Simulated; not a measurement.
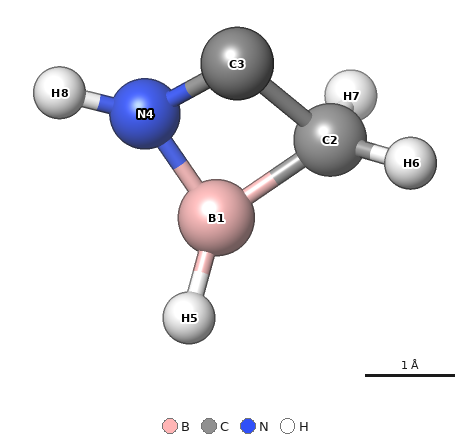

*The structure as given in the input (ball-and-stick view, seen at a tilt; atoms are numbered from 1 in the order of the input).*

**Single-point calculation of C₂H₄BN**

- system: C₂H₄BN
- method: RKS PBE0-D4/def2-TZVPP

The geometry comes from this level: PBE0-D4/def2-TZVP.

### Input
```yaml
crystal:
  periodic: [false, false, false]
  atoms:
    - {symbol: B, position_ang: [-0.871005, 0.495125, -0.135467]}
    - {symbol: C, position_ang: [0.392591, 1.010928, 0.626620]}
    - {symbol: C, position_ang: [0.818192, -0.404273, 0.185854]}
    - {symbol: N, position_ang: [-0.448640, -0.859205, 0.093419]}
    - {symbol: H, position_ang: [-1.610048, 0.891871, -0.985063]}
    - {symbol: H, position_ang: [1.012537, 1.851812, 0.326685]}
    - {symbol: H, position_ang: [0.263982, 0.987397, 1.708556]}
    - {symbol: H, position_ang: [-0.696718, -1.792364, -0.202247]}
basis:
  gaussian: {orbitals: def2-TZVPP}
hamiltonian: {xc: pbe0, dispersion: d4}
output: {orbitals: {seedname: orbitals}}
```

Run as:
```bash
dft run in.yaml --threads 2 --pin off --events-out ev --progress --plain --max-ram 4352MiB
```

### The program's output
```
Functional definition: PBE0
  name "PBE0"
  cite "Adamo & Barone, J. Chem. Phys. 110, 6158 (1999) doi:10.1063/1.478522"
  cite "Perdew, Burke & Ernzerhof, Phys. Rev. Lett. 77, 3865 (1996) doi:10.1103/PhysRevLett.77.3865"
  parent pbe
  parameter a = 0.25
  parameter kappa = 0.804
  parameter beta = 0.06672455060314922
  exchange = (1 - a)*pbe_x(kappa = kappa, mu = beta*pi^2/3) + a*exact_x
  correlation = pbe_c(beta = beta)
920 factors; their error is unknown
mean field evaluation 1: about -4292.1524 eV, gradient 5.7e1 eV
mean field evaluation 2: about -4288.1635 eV, gradient 7.0e1 eV
mean field evaluation 4: about -4299.2355 eV, gradient 4.9e0 eV
mean field evaluation 8: about -4299.2836 eV, gradient 4.9e-1 eV
mean field evaluation 16: about -4299.2839 eV, gradient 3.7e-5 eV
mean field -4299.28391975 eV, -157.9957698916 hartree, gradient 3.7e-5 eV, S^2 0.000000; 0 other end points of the search recorded, 0 dependent functions left out
reference -4299.28394847 eV, -157.9957709469 hartree; 14, 14 occupied and 166, 166 virtual orbitals, 920 factors
Total energy: -4299.38650651 eV, -157.9995398854 hartree
```

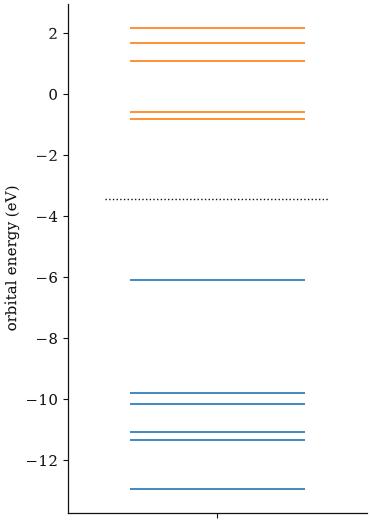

*Orbital energies near the frontier; the dotted line parts filled from empty levels, and levels within 0.02 eV of each other stand side by side.*

Highest filled −6.08 eV, lowest empty −0.82 eV, 5.26 eV apart.

### Summary

```csv
quantity,value
outcome,converged
total energy,−4299.3865 eV
mean-field energy,−4299.2839 eV
dispersion energy,−0.1026 eV
SCF solution under orbital rotations,stable
HOMO,−6.08 eV
LUMO,−0.82 eV
hardware,"2 threads of Arm Neoverse V1, 23 GiB of memory available, shared host"
wall time,2.4 s (CPU time 4.5 s)
peak memory,0.31 GiB
```
